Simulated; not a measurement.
## CaWO4: single-point calculation

System: CaWO4 (I4₁/a, 24 atoms in the cell).
Method: DFT, r2SCAN, plane waves, PAW, Ueff = 3 eV on W d, no spin polarisation.

The structure derives from a Materials Project entry. Figures and captions count atoms from 1; the log counts them from 0 in places.

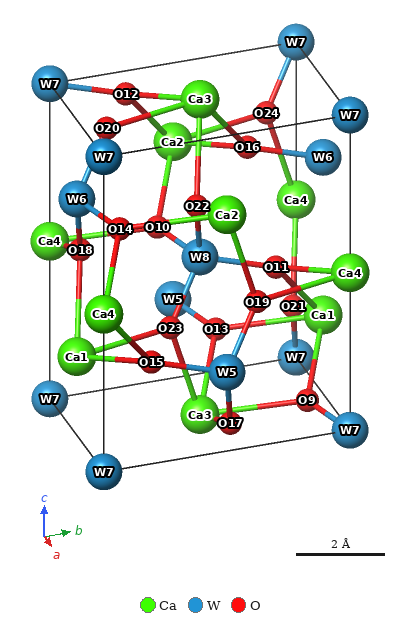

Figure 1. The structure (ball-and-stick view of the cell of the calculation, seen slightly off an axis; atoms are numbered from 1 in the order of the input). An atom can appear more than once, as a periodic image. Near neighbours in the periodic cell (some may lie outside the picture): Ca has 8 O at 2.44 to 2.47 Å; W has 4 O at 1.79 Å; O has 2 Ca at 2.44 to 2.47 Å and 1 W at 1.79 Å.

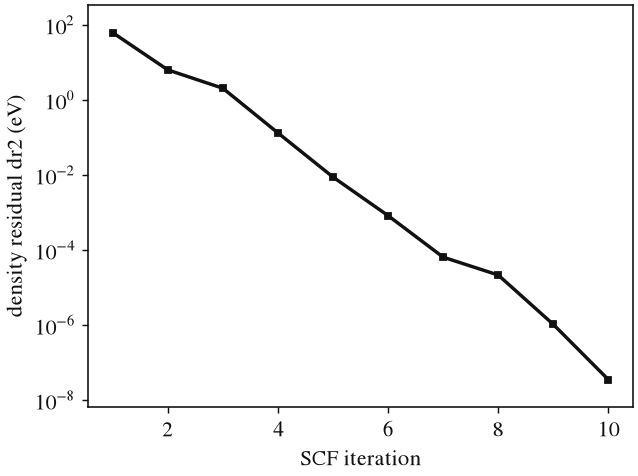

Figure 2. Convergence of the self-consistent field: density residual dr2 against the SCF iteration. The residual falls at every step.

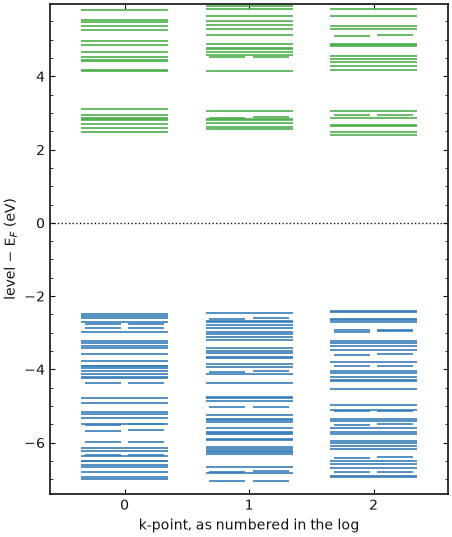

Figure 3. Kohn–Sham levels near the Fermi level (dotted) at the few k-points that the log prints; levels within 0.02 eV of each other stand side by side. Among these points the highest filled and lowest empty levels are 4.82 eV apart, which is the gap on the mesh.

These pictures come from the run below.

Input file
```yaml
crystal:
  lattice:
    - [2.6215777341, -2.6215777341, 5.6711192926]
    - [2.6215777341, -2.6215777341, -5.6711192926]
    - [5.2431554681, 5.2431554681, 0.0]
  atoms:
    - { symbol: Ca, position: [0.5, 1.0, 0.25] }
    - { symbol: Ca, position: [0.0, 0.5, 0.75] }
    - { symbol: Ca, position: [0.5, 0.5, 0.0] }
    - { symbol: Ca, position: [0.0, 1.0, 0.5] }
    - { symbol: W, position: [0.0, 0.5, 0.25] }
    - { symbol: W, position: [0.5, 0.0, 0.75] }
    - { symbol: W, position: [0.0, 0.0, 0.0] }
    - { symbol: W, position: [0.5, 0.5, 0.5] }
    - { symbol: O, position: [0.7166227091, 0.8885844024, 0.0439103959] }
    - { symbol: O, position: [0.2166227091, 0.3885844024, 0.5439103959] }
    - { symbol: O, position: [0.6114155976, 0.7833772909, 0.4560896041] }
    - { symbol: O, position: [0.1114155976, 0.2833772909, 0.9560896041] }
    - { symbol: O, position: [0.2833772909, 0.6114155976, 0.2060896041] }
    - { symbol: O, position: [0.7833772909, 0.1114155976, 0.7060896041] }
    - { symbol: O, position: [0.8885844024, 0.2166227091, 0.2939103959] }
    - { symbol: O, position: [0.3885844024, 0.7166227091, 0.7939103959] }
    - { symbol: O, position: [0.8701087574, 0.5420704507, 0.0526035557] }
    - { symbol: O, position: [0.3701087574, 0.0420704507, 0.5526035557] }
    - { symbol: O, position: [0.9579295493, 0.6298912426, 0.4473964443] }
    - { symbol: O, position: [0.4579295493, 0.1298912426, 0.9473964443] }
    - { symbol: O, position: [0.1298912426, 0.9579295493, 0.1973964443] }
    - { symbol: O, position: [0.6298912426, 0.4579295493, 0.6973964443] }
    - { symbol: O, position: [0.5420704507, 0.3701087574, 0.3026035557] }
    - { symbol: O, position: [0.0420704507, 0.8701087574, 0.8026035557] }
basis:
  ecutwfc: 500
  xc_grid: 3
kpoints:
  mp_grid: { grid: [2, 2, 2], shift: [0.5, 0.5, 0.5] }
hamiltonian:
  xc: r2scan
  hubbard: { sites: [{ species: W, l: d, u_eff: 3.0 }], double_counting: amf }
scf:
  occupations: { method: gaussian, width: 0.02 }
output:
  forces: true
  eigenvalues: true
  stress: true
```

Launched with:
```bash
dft run input.yaml --threads 8 --pin off --max-ram 16384MiB --backend cpu --events-out ev --progress --plain --runs-dir out
```

Log
```
Ca: projections on atomic orbitals take those of the free atom [Ne] 3s2 3p6 4s2, of charge +0.00 (hamiltonian.pseudopotentials.projection_atoms); the dataset's partial waves leave at most 2.9e-7 of an orbital's norm unspanned inside its sphere
W: projections on atomic orbitals take those of the free atom [Kr 4d10 4f14] 5s2 5p6 5d4 6s2, of charge +0.00 (hamiltonian.pseudopotentials.projection_atoms); the dataset's partial waves leave at most 6.5e-5 of an orbital's norm unspanned inside its sphere
O: projections on atomic orbitals take those of the free atom [He] 2s2 2p4, of charge +0.00 (hamiltonian.pseudopotentials.projection_atoms); the dataset's partial waves leave at most 1.9e-8 of an orbital's norm unspanned inside its sphere
Engine: dft, aarch64-unknown-linux-gnu
Pseudopotentials: kind: paw
Pseudopotential: Ca, paw, valence charge 10, recommended cutoff 500 eV (meta_gga), Ca.paw
Pseudopotential: W, paw, valence charge 14, recommended cutoff 500 eV (meta_gga), W.paw
Pseudopotential: O, paw, valence charge 6, recommended cutoff 500 eV (meta_gga), O.paw
Functional definition: r2SCAN
  parameter k0 = 0.174
  parameter k1 = 0.065
  parameter a1 = 4.9479
  exchange = r2scan_x(k0 = k0, k1 = k1, a1 = a1)
  correlation = r2scan_c
Crystal: 24 atoms, lattice volume = 311.806 Å³
Basis set: ecut = 500 eV, 7971 PW (Γ), exchange–correlation on 150×150×180 points (27 copies of the dense FFT grid, shifted against one another)
Bands: 120, of which v1, the nominal top of the filled ones, is band 96 counted from 1 (95 counted from 0)
Symmetry: 8 space group operations
Space group: I41/a (ITA 88), of the structure as read, at distance tolerance 6.8e-5 Å
k-points: 3 of 8
Non-local potential: Ca, projectors of the file, l = 0: 3, l = 1: 2, l = 2: 2
Non-local potential: W, projectors of the file, l = 0: 3, l = 1: 2, l = 2: 2, l = 3: 1
Non-local potential: O, projectors of the file, l = 0: 2, l = 1: 2, l = 2: 1
PAW form: soft (Blöchl's): semilocal exchange-correlation on the pseudo side does not see the compensation charge
PAW frozen core: Ca, regenerated for the run's functional (the file was generated under x = pbe(κ = 0.804, μ = 0.2195149727645171), c = pbe(β = 0.06672455060314922))
PAW frozen core: W, regenerated for the run's functional (the file was generated under x = pbe(κ = 0.804, μ = 0.2195149727645171), c = pbe(β = 0.06672455060314922))
PAW frozen core: O, regenerated for the run's functional (the file was generated under x = pbe(κ = 0.804, μ = 0.2195149727645171), c = pbe(β = 0.06672455060314922))
PAW one-centre angular grid: Ca, 302 points (default); XC on 160 Gauss nodes
PAW one-centre angular grid: W, 590 points (default); XC on 160 Gauss nodes
PAW one-centre angular grid: O, 302 points (default); XC on 160 Gauss nodes
Initial density: superposition of atomic densities (chi_scale 0.1, normalization cell, long waves of neutral atoms under a Hubbard term (reshape's long-wave potential 0.04 eV rms, cloud 2.42 Å wide))
Initial wavefunctions: pseudopotential atomic-orbital guess
Functional: x = r2scan, c = r2scan; τ floored in thin density (d = 2e-4 eV/Å³)
SCF iter   1: F=—  HF=-58015.125879 eV  |F-HF|=—  |Δ(HF+E_count)|=         —  Δρ=1.06e-1  dr2=6.25e1  dr2_τ=4.07e0  ethr=3.10e-3  ⟨swp⟩=11.0  Hψ=1990  notcnv=0  defer=4
preconditioner: auto → Resta (q_TF=auto, 2.516 Å⁻¹)  ε∞=4.0  [insulator: Δε(μ)=5.306 eV  Ē_g=14.869 eV  σ=0.020 eV  W_gap=1.00  n_scr=74 (ndim 8)  ℏωp=25.9 eV  f_vac=0.000  D(μ)=0.00/eV (n_scr^D=0)  ε∞_Penn≈4.0]
SCF iter   2: F=—  HF=-58001.158936 eV  |F-HF|=—  |Δ(HF+E_count)|=    1.40e1  Δρ=4.86e-2  dr2=6.36e0  dr2_τ=2.55e0  ethr=3.10e-3  ⟨swp⟩=4.0  Hψ=805  notcnv=0  defer=48
SCF iter   3: F=—  HF=-58000.896585 eV  |F-HF|=—  |Δ(HF+E_count)|=   2.62e-1  Δρ=2.23e-2  dr2=2.06e0  dr2_τ=1.17e-1  ethr=3.10e-3  ⟨swp⟩=3.0  Hψ=504  notcnv=0  defer=48
SCF iter   4: F=—  HF=-58000.639969 eV  |F-HF|=—  |Δ(HF+E_count)|=   2.57e-1  Δρ=6.78e-3  dr2=1.33e-1  dr2_τ=1.44e-2  ethr=1.07e-3  ⟨swp⟩=2.0  Hψ=678  notcnv=0  defer=48
SCF iter   5: F=—  HF=-58000.640560 eV  |F-HF|=—  |Δ(HF+E_count)|=   5.91e-4  Δρ=1.67e-3  dr2=8.86e-3  dr2_τ=1.18e-3  ethr=6.93e-5  ⟨swp⟩=3.7  Hψ=494  notcnv=0  defer=48
SCF iter   6: F=—  HF=-58000.642157 eV  |F-HF|=—  |Δ(HF+E_count)|=   1.60e-3  Δρ=4.58e-4  dr2=8.30e-4  dr2_τ=6.34e-5  ethr=4.61e-6  ⟨swp⟩=3.0  Hψ=576  notcnv=0  defer=48
SCF iter   7: F=—  HF=-58000.642164 eV  |F-HF|=—  |Δ(HF+E_count)|=   6.87e-6  Δρ=1.45e-4  dr2=6.50e-5  dr2_τ=9.90e-6  ethr=4.32e-7  ⟨swp⟩=2.0  Hψ=451  notcnv=0  defer=48
SCF iter   8: F=—  HF=-58000.641581 eV  |F-HF|=—  |Δ(HF+E_count)|=   5.83e-4  Δρ=8.34e-5  dr2=2.17e-5  dr2_τ=2.75e-6  ethr=3.38e-8  ⟨swp⟩=2.0  Hψ=504  notcnv=0  defer=48
SCF iter   9: F=—  HF=-58000.641577 eV  |F-HF|=—  |Δ(HF+E_count)|=   3.52e-6  Δρ=1.93e-5  dr2=1.05e-6  dr2_τ=8.46e-8  ethr=1.13e-8  ⟨swp⟩=2.0  Hψ=470  notcnv=0  defer=48
SCF iter  10: F=-58000.641578 eV  HF=-58000.641578 eV  |F-HF|=5.34e-9  |Δ(HF+E_count)|=   3.07e-7  Δρ=3.31e-6  dr2=3.54e-8  dr2_τ=3.74e-9  ethr=5.21e-11  ⟨swp⟩=16.3  Hψ=2213  notcnv=0
SCF 1 converged in 10 iterations: F = -58000.641578 eV  dr2 = 3.54e-8
  greatest PAW one-centre occupation: 0.999 electrons in one spin orbital (limit 2), on the W atom at site 7 (counted from 0), in its partial waves of l = 0
SCF converged after 10 iterations
Free energy (F): -58000.641578 eV
Harris-Foulkes:  -58000.641578 eV  (|F-HF|=5.34e-9)
Internal energy: -58000.641578 eV  (E = F + TS)
E sigma→0 (E₀):  -58000.641578 eV
Fermi energy:    9.247434 eV
--- Per-component energies (eV) ---
  E_band       = -1763.974687
  E_kinetic    = 5723.351458
  E_local      = -12785.165293  (includes V_loc(G=0)·N_el)
  E_nonlocal   = 1010.059498
  E_hartree    = 4471.903595
  E_xc         = -2715.535496
  E_vxc        = -3504.552179  (∫ρ·V_xc dr)
  E_hubbard    = -0.004319  (on-site DFT+U / exact-exchange correction)
  E_vhub       = -0.008638  (the Hubbard potential's part of the band-sum identity)
  E_paw        = -40383.693225  (= ΣΔE_a)
  E_vpaw       = -1362.577460  (= ΣTr[D̂ρ^β])
  E_aug_tail   = 0.016183  (compensation charges beyond the density's cutoff)
  E_vtau       = 211.093836  (kinetic-family band-sum trace: ∫τ·v_τ [+ j·A + Jᵃ·Aᵃ] dr)
  E_ewald      = -13317.828468
  E_core_change = -3.745511  (= ΣΔE_core)
  E_smearing   = -0.000000  (= −TS)
  E_closure    = 0.000000  (closes the sum)
  Σ components = -58000.641578   (vs F -58000.641578, Δ=0.00e0)
DFT+U double counting: amf (around mean field; hamiltonian.hubbard.double_counting)
--- Forces (eV/Å), atoms counted from 1 ---
  atom   1  Ca     0.00000000     0.00000000    -0.00013019
  atom   2  Ca     0.00000000     0.00000000    -0.00013019
  atom   3  Ca     0.00000000     0.00000000     0.00013019
  atom   4  Ca     0.00000000     0.00000000     0.00013019
  atom   5  W     -0.00000000    -0.00000000     0.00267937
  atom   6  W     -0.00000000    -0.00000000     0.00267937
  atom   7  W      0.00000000     0.00000000    -0.00267937
  atom   8  W      0.00000000     0.00000000    -0.00267937
  atom   9  O     -0.00056706     0.00202975     0.00105163
  atom  10  O     -0.00056706     0.00202975     0.00105163
  atom  11  O      0.00056706    -0.00202975     0.00105163
  atom  12  O      0.00056706    -0.00202975     0.00105163
  atom  13  O      0.00056706    -0.00202975    -0.00105163
  atom  14  O      0.00056706    -0.00202975    -0.00105163
  atom  15  O     -0.00056706     0.00202975    -0.00105163
  atom  16  O     -0.00056706     0.00202975    -0.00105163
  atom  17  O     -0.00191997    -0.00049554     0.00051387
  atom  18  O     -0.00191997    -0.00049554     0.00051387
  atom  19  O      0.00191997     0.00049554     0.00051387
  atom  20  O      0.00191997     0.00049554     0.00051387
  atom  21  O      0.00191997     0.00049554    -0.00051387
  atom  22  O      0.00191997     0.00049554    -0.00051387
  atom  23  O     -0.00191997    -0.00049554    -0.00051387
  atom  24  O     -0.00191997    -0.00049554    -0.00051387
  max |Σ_I F_I| component: 1.30e-18 eV/Å
--- Stress (GPa, compression-positive) ---
       -0.023432      -0.005649       0.000000
       -0.005647      -0.021026       0.000000
        0.000000       0.000000      -0.019016
  P = ⅓ Tr σ = -0.0212 GPa (-0.212 kbar)
--- Band table (eV) ---
  k-point 0: bands = ["-68.4310", "-68.4308", "-68.4306", "-68.4304", "-32.2204", "-32.2201", "-32.2137", "-32.2116", "-32.2091", "-32.2082", "-32.2054", "-32.2043", "-32.2001", "-32.1982", "-32.1941", "-32.1918", "-31.9983", "-31.9951", "-31.9936", "-31.9912", "-12.6172", "-12.5934", "-12.4641", "-12.4331", "-12.4053", "-12.3900", "-12.3759", "-12.3228", "-12.3092", "-12.2422", "-12.1367", "-12.1250", "-10.8567", "-10.6388", "-10.5512", "-10.4472", "-10.2740", "-10.2683", "-10.1455", "-10.1088", "-10.1073", "-10.0748", "-10.0682", "-10.0430", "-9.9594", "-9.9513", "-9.9324", "-9.9112", "2.2580", "2.3086", "2.4511", "2.5737", "2.6374", "2.7326", "2.7588", "2.8806", "2.9021", "2.9141", "3.0258", "3.0977", "3.2619", "3.2760", "3.5770", "3.5897", "3.7294", "3.7480", "3.7646", "3.9133", "4.0302", "4.0955", "4.3391", "4.4545", "4.8645", "4.8716", "4.9991", "5.0294", "5.1335", "5.2136", "5.2883", "5.3263", "5.3493", "5.4730", "5.6705", "5.8200", "5.8975", "5.9752", "6.0267", "6.2692", "6.3631", "6.3639", "6.4976", "6.4995", "6.5317", "6.6458", "6.7174", "6.7519", "11.7372", "11.8288", "11.9486", "12.0575", "12.0802", "12.1068", "12.1917", "12.3518", "13.3976", "13.4236", "13.6556", "13.6990", "13.7715", "13.9207", "14.1097", "14.2018", "14.5223", "14.6173", "14.7208", "14.7960", "15.0485", "15.2549", "15.3256", "15.3442"]
  k-point 1: bands = ["-68.4310", "-68.4308", "-68.4306", "-68.4304", "-32.2205", "-32.2204", "-32.2142", "-32.2118", "-32.2089", "-32.2078", "-32.2054", "-32.2042", "-32.1998", "-32.1980", "-32.1941", "-32.1918", "-31.9983", "-31.9953", "-31.9935", "-31.9912", "-12.6212", "-12.5934", "-12.5043", "-12.4309", "-12.4273", "-12.3780", "-12.3483", "-12.3458", "-12.2611", "-12.1986", "-12.1621", "-12.1364", "-10.8372", "-10.6217", "-10.5567", "-10.4901", "-10.3110", "-10.3063", "-10.1277", "-10.0897", "-10.0747", "-10.0745", "-10.0720", "-10.0220", "-9.9927", "-9.9438", "-9.9295", "-9.8958", "2.1963", "2.2085", "2.4095", "2.4473", "2.4645", "2.5811", "2.9435", "2.9871", "3.0317", "3.0684", "3.1319", "3.3214", "3.3574", "3.4821", "3.5223", "3.5474", "3.6352", "3.8079", "3.8571", "3.9033", "4.0056", "4.2292", "4.2323", "4.3845", "4.4522", "4.5063", "4.8634", "5.1109", "5.1760", "5.1909", "5.3038", "5.3854", "5.5560", "5.5969", "5.7045", "5.7619", "5.8250", "6.0402", "6.1247", "6.2017", "6.2726", "6.3717", "6.4672", "6.5368", "6.5637", "6.6342", "6.6414", "6.7982", "11.7980", "11.8543", "11.9649", "12.0485", "12.0954", "12.1156", "12.1304", "12.3145", "13.3892", "13.7729", "13.7769", "13.8368", "13.9030", "13.9897", "14.0153", "14.1421", "14.3803", "14.5392", "14.6478", "14.7503", "14.9055", "15.0905", "15.1816", "15.2863"]
  k-point 2: bands = ["-68.4310", "-68.4308", "-68.4306", "-68.4304", "-32.2168", "-32.2167", "-32.2166", "-32.2136", "-32.2118", "-32.2085", "-32.2039", "-32.2003", "-32.1987", "-32.1965", "-32.1948", "-32.1948", "-32.0006", "-31.9968", "-31.9942", "-31.9911", "-12.5336", "-12.5246", "-12.4986", "-12.4883", "-12.4487", "-12.4055", "-12.3153", "-12.2628", "-12.2332", "-12.2150", "-12.1984", "-12.1734", "-11.0405", "-10.7483", "-10.6199", "-10.3878", "-10.3250", "-10.2413", "-10.1802", "-10.1674", "-10.1024", "-10.0789", "-10.0403", "-10.0088", "-9.9044", "-9.8937", "-9.8842", "-9.8416", "2.2965", "2.3237", "2.4312", "2.4492", "2.5544", "2.6572", "2.7543", "2.8284", "2.8451", "3.0672", "3.1507", "3.2336", "3.2853", "3.4837", "3.5451", "3.6569", "3.7387", "3.7451", "3.8299", "3.8804", "4.1032", "4.1147", "4.1347", "4.2760", "4.7146", "4.9175", "4.9596", "5.0401", "5.1422", "5.2096", "5.3269", "5.3449", "5.4470", "5.6518", "5.6673", "5.7739", "5.8921", "5.9569", "6.0138", "6.2625", "6.2821", "6.3093", "6.3179", "6.5429", "6.5914", "6.6360", "6.8027", "6.8389", "11.6560", "11.7193", "11.8974", "11.9257", "12.1051", "12.1875", "12.1927", "12.3126", "13.4346", "13.5207", "13.6513", "13.7277", "13.8159", "14.0662", "14.1093", "14.1449", "14.3610", "14.3723", "14.5431", "14.6356", "14.9055", "15.0982", "15.2209", "15.3290"]
Occupation matrices written to [file]
```

Key numbers

| quantity | value |
| --- | --- |
| outcome | converged |
| space group (tolerance 0.01 Å) | I4₁/a (88) |
| electrons treated | 192 |
| free energy | −58000.6416 eV |
| Fermi energy | 9.247 eV |
| gap on the k-point mesh | 4.82 eV |
| pressure | −0.02 GPa |
| largest force (length of the vector) | 0.003 eV/Å |
| hardware | 8 threads of Arm Neoverse V2, 112 GiB of memory available, shared host |
| wall time | 4.5 s (CPU time 31 s) |
| peak memory | 1.3 GiB |

Settings chosen away from the usual ones: hamiltonian.hubbard set to {"sites": [{"species": "W", "l": "d", "u_eff": 3.0}], "double_counting": "amf"}. Spin–orbit coupling is left out, which matters for W.
